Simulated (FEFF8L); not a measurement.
# EXAFS of Ti₃AlC₂ at the Ti K edge

Ti₃AlC₂ in the hexagonal space group P6₃/mmc, a = 3.072 Å and c = 18.730 Å. The EXAFS of one Ti site was computed with FEFF from the structure: scattering paths within 5 Å, amplitude factor 1. Left: the oscillations, weighted by k². Right: the size of their Fourier transform over k from 3 to 14.5 1/Å. Ticks at the foot mark the neighbours' distances.

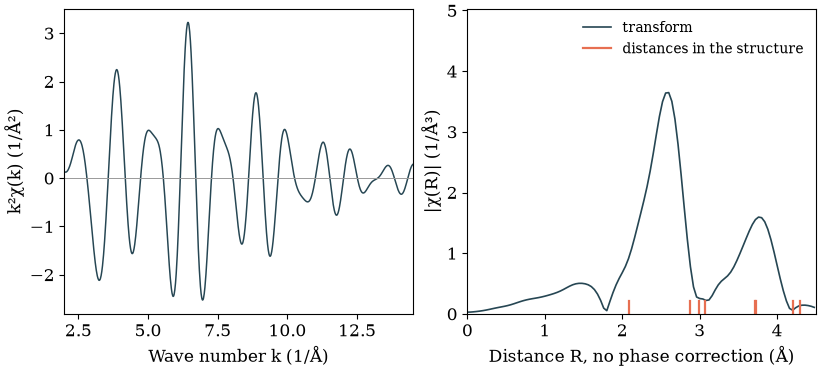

The nearest neighbours are three C at 2.09 Å, three Al at 2.88 Å, nine Ti at 3.00 to 3.07 Å and four C at 3.71 to 3.73 Å. The transform's peaks needn't stand at these distances: no phase correction is made, shells interfere, scattering over several neighbours adds peaks of its own, and a heavy neighbour alone can give two peaks. The crystal has two inequivalent Ti sites, over which a measurement averages. The highest peak lies at 2.58 Å. The curves are for 150 K; the thermal damping follows a Debye model with 490 K, an assumed value. One Debye temperature serves for all pairs, so stiff bonds are damped too much and soft ones too little.

Cost of the run (FEFF8L, EXAFS paths, Ti3AlC2, core hole full): 0.55 s of wall time on 1 thread of Arm Neoverse V2, shared host.
